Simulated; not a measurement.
# C5H15NbO5: single points with varied inputs

Aim: run C5H15NbO5 under a spread of inputs, and see what each costs and gives.

Computed with an electronic-structure code, Gaussian basis. Level: the settings change from run to run.

## (1) The relaxed structure

The geometry comes from an earlier relaxation with PBE0-D4 in a triple-zeta def2 set; it is a stationary point, not always the lowest conformer. Nb takes a core potential in def2 sets; no spin-orbit term is included.

26 atoms, charge 0, spin multiplicity 1.

Atoms are counted from 1 here; the program's logs count them from 0.

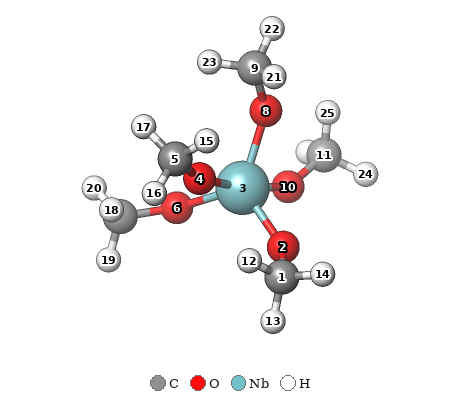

The structure; carbon grey, oxygen red, niobium teal, hydrogen white; atoms are numbered from 1 in the order of the file.

## (2) B3LYP5/x2c-TZVPPall

in.yaml

```yaml
crystal:
  periodic: [false, false, false]
  atoms:
    - {symbol: C, position_ang: [-0.789526, -2.801824, -0.946760]}
    - {symbol: O, position_ang: [0.271035, -1.899642, -0.865628]}
    - {symbol: Nb, position_ang: [0.522090, -0.086643, -0.381524]}
    - {symbol: O, position_ang: [-1.313007, 0.035475, 0.143641]}
    - {symbol: C, position_ang: [-2.502494, 0.168431, 0.840160]}
    - {symbol: O, position_ang: [0.230325, 1.204993, -1.733313]}
    - {symbol: C, position_ang: [-0.849339, 1.920081, -2.251807]}
    - {symbol: O, position_ang: [1.001957, 0.419668, 1.413504]}
    - {symbol: C, position_ang: [0.284151, 0.739940, 2.564837]}
    - {symbol: O, position_ang: [2.384644, -0.145742, -0.655647]}
    - {symbol: C, position_ang: [3.631752, 0.005343, -0.072869]}
    - {symbol: H, position_ang: [-1.723917, -2.348082, -0.597803]}
    - {symbol: H, position_ang: [-0.923189, -3.126861, -1.983697]}
    - {symbol: H, position_ang: [-0.574903, -3.683886, -0.334712]}
    - {symbol: H, position_ang: [-2.500918, -0.438621, 1.752792]}
    - {symbol: H, position_ang: [-3.344759, -0.157393, 0.218579]}
    - {symbol: H, position_ang: [-2.679523, 1.211888, 1.126511]}
    - {symbol: H, position_ang: [-1.777145, 1.673270, -1.723383]}
    - {symbol: H, position_ang: [-0.975689, 1.683896, -3.313329]}
    - {symbol: H, position_ang: [-0.663677, 2.994976, -2.157992]}
    - {symbol: H, position_ang: [-0.223788, -0.138718, 2.979511]}
    - {symbol: H, position_ang: [0.975517, 1.119437, 3.324586]}
    - {symbol: H, position_ang: [-0.468353, 1.513658, 2.375504]}
    - {symbol: H, position_ang: [4.191874, -0.934742, -0.124088]}
    - {symbol: H, position_ang: [3.518150, 0.295755, 0.978829]}
    - {symbol: H, position_ang: [4.204235, 0.778945, -0.596102]}
basis:
  gaussian: {orbitals: x2c-TZVPPall}
hamiltonian: {xc: {name: B3LYP5}}
```

Run with:

```sh
> dft run in.yaml --threads 11 --pin off --events-out ev --progress --plain --max-ram 174080MiB --backend cuda --devices 0, --max-vram 75GiB
```

Log:

```text
Functional definition: B3LYP5
  name "B3LYP5"
  cite "Stephens, Devlin, Chabalowski & Frisch, J. Phys. Chem. 98, 11623 (1994) doi:10.1021/j100096a001"
  cite "Becke, Phys. Rev. A 38, 3098 (1988) doi:10.1103/PhysRevA.38.3098"
  cite "Lee, Yang & Parr, Phys. Rev. B 37, 785 (1988) doi:10.1103/PhysRevB.37.785"
  cite "Vosko, Wilk & Nusair, Can. J. Phys. 58, 1200 (1980) doi:10.1139/p80-159"
  parameter a0 = 0.2
  parameter ax = 0.72
  parameter ac = 0.81
  exchange = (1 - a0 - ax)*slater_x + ax*b88_x + a0*exact_x
  correlation = (1 - ac)*vwn5_c + ac*lyp_c
3176 factors; their error is unknown
mean field evaluation 1: about -119578.1628 eV, gradient 1.3e2 eV
mean field evaluation 2: about -119410.8643 eV, gradient 3.5e2 eV
mean field evaluation 4: about -119608.2925 eV, gradient 2.6e1 eV
mean field evaluation 8: about -119609.5280 eV, gradient 4.6e-1 eV
mean field evaluation 16: about -119609.7230 eV, gradient 4.6e-3 eV
mean field -119609.72296306 eV, -4395.5762445102 hartree, gradient 3.1e-5 eV, S^2 0.000000; 0 other end points of the search recorded, 0 dependent functions left out
reference -119609.72341709 eV, -4395.5762611957 hartree; 63, 63 occupied and 536, 536 virtual orbitals, 3176 factors
Total energy: -119609.72341709 eV, -4395.5762611957 hartree
Relativity: scalar
```

Wall time 24 s (1 × H100 with 11 threads of AMD EPYC 7R13, shared host); peak host memory 1.2 GiB.

## (3) wB97M-V/cc-pVTZ-DK

This run has finite nuclei, the search for lower states set to full.

in.yaml: that of step 2 with these lines changed.

```diff
@@ -30,3 +30,5 @@
 basis:
-  gaussian: {orbitals: x2c-TZVPPall}
-hamiltonian: {xc: {name: B3LYP5}}
+  gaussian: {orbitals: cc-pVTZ-DK, nuclear_model: gaussian}
+hamiltonian: {xc: {name: wB97M-V}}
+scf: {lower_state_search: full}
+output: {forces: true}
```

Same command.

Log (excerpt; [...] marks lines left out):

```text
Functional definition: wB97M-V
  name "wB97M-V"
  cite "Mardirossian & Head-Gordon, J. Chem. Phys. 144, 214110 (2016) doi:10.1063/1.4952647"
  cite "Becke, J. Chem. Phys. 107, 8554 (1997) doi:10.1063/1.475007"
  cite "Vydrov & Van Voorhis, J. Chem. Phys. 133, 244103 (2010) doi:10.1063/1.3521275"
  # Of w^i u^j: cxij and so on, Table III.
[...]
  gx(w, u) = 1 - cx + cx01*u + cx10*w
  gss(w, u) = css00 + css04*u^4 + css10*w + css20*w^2 + css43*w^4*u^3
  gos(w, u) = cos00 + cos10*w + (cos20 + cos21*u)*w^2 + (cos60 + cos61*u)*w^6
[...]
      + integral(e_c_pw_mod_opposite_spin*gos(b97_w_opposite, b97_u_opposite)) + vv10(b, c)
3225 factors; their error is unknown
743 factors; integrals over basis functions are off by at most 1.2e-5 eV
[...]
Atom 16 at    -2.679523     1.211888     1.126511 Å, force     0.018688    -0.097269    -0.028106 eV/Å
Atom 17 at    -1.777145     1.673270    -1.723383 Å, force     0.081037     0.018121    -0.040203 eV/Å
Atom 18 at    -0.975689     1.683896    -3.313329 Å, force     0.009157     0.026908     0.110223 eV/Å
Atom 19 at    -0.663677     2.994976    -2.157992 Å, force    -0.022874    -0.110397    -0.009842 eV/Å
Atom 20 at    -0.223788    -0.138718     2.979511 Å, force     0.040635     0.074546    -0.047481 eV/Å
Atom 21 at     0.975517     1.119437     3.324586 Å, force    -0.078536    -0.037325    -0.072321 eV/Å
Atom 22 at    -0.468353     1.513658     2.375504 Å, force     0.059004    -0.067211     0.002551 eV/Å
Atom 23 at     4.191874    -0.934742    -0.124088 Å, force    -0.057265     0.100362     0.009324 eV/Å
Atom 24 at     3.518150     0.295755     0.978829 Å, force     0.014983    -0.027199    -0.099351 eV/Å
Atom 25 at     4.204235     0.778945    -0.596102 Å, force    -0.058486    -0.080864     0.059618 eV/Å
Dipole moment:    -0.513554     0.054067     0.243318 e Å
```

Wall time 39 s (1 × H100 with 11 threads of AMD EPYC 7R13, shared host); peak host memory 1.7 GiB.

Largest force 0.514 eV/Å, dipole 2.74 D.

## (4) BLYP/def2-mTZVPP

Options: multiplicity 3, atoms shaken by 0.08 Å.

in.yaml

```yaml
crystal:
  periodic: [false, false, false]
  atoms:
    - {symbol: C, position_ang: [-0.827083, -2.723806, -1.074450]}
    - {symbol: O, position_ang: [0.254918, -1.941451, -0.778191]}
    - {symbol: Nb, position_ang: [0.633693, -0.040117, -0.288859]}
    - {symbol: O, position_ang: [-1.314310, 0.036765, 0.088589]}
    - {symbol: C, position_ang: [-2.601428, 0.294571, 0.787914]}
    - {symbol: O, position_ang: [0.304633, 1.027773, -1.743484]}
    - {symbol: C, position_ang: [-0.866501, 1.879755, -2.219817]}
    - {symbol: O, position_ang: [1.076224, 0.414376, 1.517898]}
    - {symbol: C, position_ang: [0.257387, 0.632464, 2.440215]}
    - {symbol: O, position_ang: [2.379963, -0.164245, -0.566401]}
    - {symbol: C, position_ang: [3.727642, -0.129557, -0.113453]}
    - {symbol: H, position_ang: [-1.683169, -2.333773, -0.656383]}
    - {symbol: H, position_ang: [-0.999913, -3.185092, -1.929883]}
    - {symbol: H, position_ang: [-0.635215, -3.640522, -0.351339]}
    - {symbol: H, position_ang: [-2.672057, -0.338013, 1.744472]}
    - {symbol: H, position_ang: [-3.370421, -0.203314, 0.279845]}
    - {symbol: H, position_ang: [-2.700244, 1.181373, 1.091453]}
    - {symbol: H, position_ang: [-1.606269, 1.608141, -1.821493]}
    - {symbol: H, position_ang: [-1.083767, 1.554809, -3.352177]}
    - {symbol: H, position_ang: [-0.574637, 2.985448, -2.108040]}
    - {symbol: H, position_ang: [-0.131814, 0.011423, 3.051314]}
    - {symbol: H, position_ang: [1.027282, 1.092748, 3.449176]}
    - {symbol: H, position_ang: [-0.552422, 1.717433, 2.270632]}
    - {symbol: H, position_ang: [4.112612, -1.041730, -0.130577]}
    - {symbol: H, position_ang: [3.465909, 0.401919, 1.096642]}
    - {symbol: H, position_ang: [4.379811, 0.851615, -0.614264]}
basis:
  gaussian: {orbitals: def2-mTZVPP}
magnetization: {spin_polarized: true, initial_magnetization: 2}
hamiltonian: {xc: {name: BLYP}}
output: {forces: true}
```

Same command.

Log (excerpt; [...] marks lines left out):

```text
Functional definition: BLYP
  name "BLYP"
  cite "Becke, Phys. Rev. A 38, 3098 (1988) doi:10.1103/PhysRevA.38.3098"
  cite "Lee, Yang & Parr, Phys. Rev. B 37, 785 (1988) doi:10.1103/PhysRevB.37.785"
[...]
2850 factors; their error is unknown
[...]
mean field -17209.27918598 eV, -632.4293452164 hartree, gradient 8.6e-6 eV, S^2 2.003412; 10 other end points of the search recorded, 0 dependent functions left out
[...]
reference -17209.27978529 eV, -632.4293672407 hartree; 50, 48 occupied and 273, 275 virtual orbitals, 2850 factors
Total energy: -17209.27978529 eV, -632.4293672407 hartree
Atom 0 at    -0.827083    -2.723806    -1.074450 Å, force     1.710584    -1.495294     6.523077 eV/Å
Atom 1 at     0.254918    -1.941451    -0.778191 Å, force     0.954853    -0.174974    -1.465768 eV/Å
Atom 2 at     0.633693    -0.040117    -0.288859 Å, force    -3.465949    -1.700854    -1.390355 eV/Å
[...]
Atom 16 at    -2.700244     1.181373     1.091453 Å, force    -0.966495     7.555928     1.819789 eV/Å
Atom 17 at    -1.606269     1.608141    -1.821493 Å, force   -10.763173    -3.536948     6.684268 eV/Å
Atom 18 at    -1.083767     1.554809    -3.352177 Å, force     0.882754     1.022055     1.781664 eV/Å
Atom 19 at    -0.574637     2.985448    -2.108040 Å, force    -0.565802    -1.472558    -0.230438 eV/Å
Atom 20 at    -0.131814     0.011423     3.051314 Å, force    -3.418617    -5.521586     3.281471 eV/Å
Atom 21 at     1.027282     1.092748     3.449176 Å, force    -1.440283    -0.210512    -1.635511 eV/Å
Atom 22 at    -0.552422     1.717433     2.270632 Å, force     1.840749    -2.691741     0.387827 eV/Å
Atom 23 at     4.112612    -1.041730    -0.130577 Å, force     2.318486    -3.915810     0.045563 eV/Å
Atom 24 at     3.465909     0.401919     1.096642 Å, force     1.570464    -1.918821    -2.779150 eV/Å
Atom 25 at     4.379811     0.851615    -0.614264 Å, force    -1.461084    -2.986235     0.864767 eV/Å
Dipole moment:    -0.543598    -0.121885     0.258480 e Å
```

Run time: 46 s. Hardware: 1 × H100 with 11 threads of AMD EPYC 7R13, shared host; peak host memory 1.1 GiB.

Largest force 14.421 eV/Å, dipole 2.95 D, ⟨S²⟩ 2.003.

## (5) B2PLYP/def2-mTZVPP

Set apart from the defaults: multiplicity 3, high accuracy.

in.yaml

```yaml
crystal:
  periodic: [false, false, false]
  atoms:
    - {symbol: C, position_ang: [-0.789526, -2.801824, -0.946760]}
    - {symbol: O, position_ang: [0.271035, -1.899642, -0.865628]}
    - {symbol: Nb, position_ang: [0.522090, -0.086643, -0.381524]}
    - {symbol: O, position_ang: [-1.313007, 0.035475, 0.143641]}
    - {symbol: C, position_ang: [-2.502494, 0.168431, 0.840160]}
    - {symbol: O, position_ang: [0.230325, 1.204993, -1.733313]}
    - {symbol: C, position_ang: [-0.849339, 1.920081, -2.251807]}
    - {symbol: O, position_ang: [1.001957, 0.419668, 1.413504]}
    - {symbol: C, position_ang: [0.284151, 0.739940, 2.564837]}
    - {symbol: O, position_ang: [2.384644, -0.145742, -0.655647]}
    - {symbol: C, position_ang: [3.631752, 0.005343, -0.072869]}
    - {symbol: H, position_ang: [-1.723917, -2.348082, -0.597803]}
    - {symbol: H, position_ang: [-0.923189, -3.126861, -1.983697]}
    - {symbol: H, position_ang: [-0.574903, -3.683886, -0.334712]}
    - {symbol: H, position_ang: [-2.500918, -0.438621, 1.752792]}
    - {symbol: H, position_ang: [-3.344759, -0.157393, 0.218579]}
    - {symbol: H, position_ang: [-2.679523, 1.211888, 1.126511]}
    - {symbol: H, position_ang: [-1.777145, 1.673270, -1.723383]}
    - {symbol: H, position_ang: [-0.975689, 1.683896, -3.313329]}
    - {symbol: H, position_ang: [-0.663677, 2.994976, -2.157992]}
    - {symbol: H, position_ang: [-0.223788, -0.138718, 2.979511]}
    - {symbol: H, position_ang: [0.975517, 1.119437, 3.324586]}
    - {symbol: H, position_ang: [-0.468353, 1.513658, 2.375504]}
    - {symbol: H, position_ang: [4.191874, -0.934742, -0.124088]}
    - {symbol: H, position_ang: [3.518150, 0.295755, 0.978829]}
    - {symbol: H, position_ang: [4.204235, 0.778945, -0.596102]}
basis:
  gaussian: {orbitals: def2-mTZVPP}
magnetization: {spin_polarized: true, initial_magnetization: 2}
hamiltonian: {xc: {name: B2PLYP}}
accuracy: high
output: {forces: true}
```

The command is unchanged.

Log (excerpt; [...] marks lines left out):

```text
Functional definition: B2PLYP
  name "B2PLYP"
  cite "Grimme, J. Chem. Phys. 124, 034108 (2006) doi:10.1063/1.2148954"
  cite "Becke, Phys. Rev. A 38, 3098 (1988) doi:10.1103/PhysRevA.38.3098"
  cite "Lee, Yang & Parr, Phys. Rev. B 37, 785 (1988) doi:10.1103/PhysRevB.37.785"
[...]
7156 factors; integrals over basis functions are off by at most 4.2e-7 eV
[...]
mean field -17184.22294166 eV, -631.5085452212 hartree, gradient 3.5e-8 eV, S^2 2.010225; 14 other end points of the search recorded, 0 dependent functions left out
10 core orbitals not correlated: weight in the atoms' cores, before any rotation towards them, 1.000 or more for the frozen orbitals, at most 0.000 for the correlated occupied ones
reference -17184.22298598 eV, -631.5085468501 hartree; 40, 38 occupied and 273, 275 virtual orbitals, 7156 factors
second order -69.95364509 eV of doubles, -0.00000000 eV of singles
[...]
Atom 16 at    -2.679523     1.211888     1.126511 Å, force    -0.066447     0.039720     0.081368 eV/Å
Atom 17 at    -1.777145     1.673270    -1.723383 Å, force     0.101757    -0.060063     0.062125 eV/Å
Atom 18 at    -0.975689     1.683896    -3.313329 Å, force    -0.023738     0.024413     0.035478 eV/Å
Atom 19 at    -0.663677     2.994976    -2.157992 Å, force    -0.048030    -0.029767    -0.005352 eV/Å
Atom 20 at    -0.223788    -0.138718     2.979511 Å, force     0.018241     0.037781    -0.019670 eV/Å
Atom 21 at     0.975517     1.119437     3.324586 Å, force    -0.038251    -0.009031     0.032466 eV/Å
Atom 22 at    -0.468353     1.513658     2.375504 Å, force     0.019462    -0.057815    -0.005068 eV/Å
Atom 23 at     4.191874    -0.934742    -0.124088 Å, force    -0.084907    -0.203953    -0.255044 eV/Å
Atom 24 at     3.518150     0.295755     0.978829 Å, force    -0.038989    -0.220386    -0.082833 eV/Å
Atom 25 at     4.204235     0.778945    -0.596102 Å, force    -0.013916    -0.210871    -0.297536 eV/Å
Dipole moment:     0.447021    -0.053574     0.120271 e Å
```

Run time: 73 s. Hardware: 1 × H100 with 11 threads of AMD EPYC 7R13, shared host; peak host memory 6.6 GiB.

Largest force 7.219 eV/Å, dipole 2.24 D, ⟨S²⟩ 2.010.

## (6) wB97/def2-mTZVPP

Options: charge -1, multiplicity 2.

in.yaml: that of step 5 with these lines changed.

```diff
@@ -31,5 +31,5 @@
   gaussian: {orbitals: def2-mTZVPP}
-magnetization: {spin_polarized: true, initial_magnetization: 2}
-hamiltonian: {xc: {name: B2PLYP}}
-accuracy: high
+total_charge: -1
+magnetization: {spin_polarized: true, initial_magnetization: 1}
+hamiltonian: {xc: {name: wB97}}
 output: {forces: true}
```

Launched as before.

Log (excerpt; [...] marks lines left out):

```text
Functional definition: wB97
  name "wB97"
  cite "Chai & Head-Gordon, J. Chem. Phys. 128, 084106 (2008) doi:10.1063/1.2834918"
  cite "Becke, J. Chem. Phys. 107, 8554 (1997) doi:10.1063/1.475007"
[...]
  # The coefficients of nought are those of the uniform gas.
[...]
      + integral(e_c_pw_opposite_spin*poly(b97_u_opposite, 1, cos1, cos2, cos3, cos4))
2850 factors; their error is unknown
1064 factors; integrals over basis functions are off by at most 1.8e-5 eV
[...]
mean field -17221.92985915 eV, -632.8942488805 hartree, gradient 1.3e-7 eV, S^2 0.751926; 6 other end points of the search recorded, 0 dependent functions left out
[...]
reference -17221.92984150 eV, -632.8942482318 hartree; 50, 49 occupied and 273, 274 virtual orbitals, 2850 factors
Total energy: -17221.92984150 eV, -632.8942482318 hartree
[...]
Atom 16 at    -2.679523     1.211888     1.126511 Å, force    -0.137791     0.206426     0.131157 eV/Å
Atom 17 at    -1.777145     1.673270    -1.723383 Å, force    -0.185816    -0.024057     0.069746 eV/Å
Atom 18 at    -0.975689     1.683896    -3.313329 Å, force    -0.093072     0.020757    -0.205251 eV/Å
Atom 19 at    -0.663677     2.994976    -2.157992 Å, force    -0.054442     0.229436    -0.034039 eV/Å
Atom 20 at    -0.223788    -0.138718     2.979511 Å, force    -0.176729    -0.114288     0.130216 eV/Å
Atom 21 at     0.975517     1.119437     3.324586 Å, force     0.066749     0.092295     0.242890 eV/Å
Atom 22 at    -0.468353     1.513658     2.375504 Å, force    -0.216888     0.120956     0.031549 eV/Å
Atom 23 at     4.191874    -0.934742    -0.124088 Å, force     0.216559    -0.145260     0.034748 eV/Å
Atom 24 at     3.518150     0.295755     0.978829 Å, force     0.169419     0.070333     0.267888 eV/Å
Atom 25 at     4.204235     0.778945    -0.596102 Å, force     0.220656     0.141287    -0.045656 eV/Å
Dipole moment:    -0.573258     0.037446     0.213487 e Å
```

Run time: 36 s. Hardware: 1 × H100 with 11 threads of AMD EPYC 7R13, shared host; peak host memory 1.4 GiB.

Largest force 4.281 eV/Å, ⟨S²⟩ 0.752.

## (7) rPW86-PBE/x2c-TZVPPall

Set apart from the defaults: D4 dispersion, relativity set to scalar, the search for lower states set to full.

in.yaml: that of step 6 with these lines changed.

```diff
@@ -30,6 +30,5 @@
 basis:
-  gaussian: {orbitals: def2-mTZVPP}
-total_charge: -1
-magnetization: {spin_polarized: true, initial_magnetization: 1}
-hamiltonian: {xc: {name: wB97}}
+  gaussian: {orbitals: x2c-TZVPPall}
+hamiltonian: {xc: {name: rPW86-PBE}, dispersion: d4, pseudopotentials: {relativity: scalar}}
+scf: {lower_state_search: full}
 output: {forces: true}
```

Same command.

Log (excerpt; [...] marks lines left out):

```text
Functional definition: rPW86-PBE
  name "rPW86-PBE"
  cite "Murray, Lee & Langreth, J. Chem. Theory Comput. 5, 2754 (2009) doi:10.1021/ct900365q"
  cite "Perdew, Burke & Ernzerhof, Phys. Rev. Lett. 77, 3865 (1996) doi:10.1103/PhysRevLett.77.3865"
  parent pbe
[...]
3072 factors; their error is unknown
[...]
mean field -119684.57948777 eV, -4398.3271710537 hartree, gradient 6.4e-5 eV, S^2 0.000000; 3 other end points of the search recorded, 0 dependent functions left out
[...]
reference -119684.57968372 eV, -4398.3271782549 hartree; 63, 63 occupied and 536, 536 virtual orbitals, 3072 factors
Total energy: -119685.28215425 eV, -4398.3529935707 hartree
Relativity: scalar
Atom 0 at    -0.789526    -2.801824    -0.946760 Å, force    -0.394260    -0.414924    -0.053481 eV/Å
Atom 1 at     0.271035    -1.899642    -0.865628 Å, force     0.401725    -0.506867    -0.216312 eV/Å
[...]
Atom 16 at    -2.679523     1.211888     1.126511 Å, force    -0.045126     0.116070     0.047628 eV/Å
Atom 17 at    -1.777145     1.673270    -1.723383 Å, force    -0.130817    -0.015183     0.051982 eV/Å
Atom 18 at    -0.975689     1.683896    -3.313329 Å, force    -0.041167    -0.007720    -0.124474 eV/Å
Atom 19 at    -0.663677     2.994976    -2.157992 Å, force    -0.008344     0.132168    -0.002337 eV/Å
Atom 20 at    -0.223788    -0.138718     2.979511 Å, force    -0.069770    -0.090118     0.067547 eV/Å
Atom 21 at     0.975517     1.119437     3.324586 Å, force     0.051886     0.048300     0.109714 eV/Å
Atom 22 at    -0.468353     1.513658     2.375504 Å, force    -0.095396     0.094977     0.002518 eV/Å
Atom 23 at     4.191874    -0.934742    -0.124088 Å, force     0.091229    -0.095837     0.010171 eV/Å
Atom 24 at     3.518150     0.295755     0.978829 Å, force     0.008784     0.036941     0.134439 eV/Å
Atom 25 at     4.204235     0.778945    -0.596102 Å, force     0.092439     0.086068    -0.039994 eV/Å
Dipole moment:    -0.477882     0.052799     0.238020 e Å
```

Run time: 28 s. Hardware: 1 × H100 with 11 threads of AMD EPYC 7R13, shared host; peak host memory 1.4 GiB.

Largest force 0.683 eV/Å, dipole 2.58 D.

(Continued in part 2 of 2.)
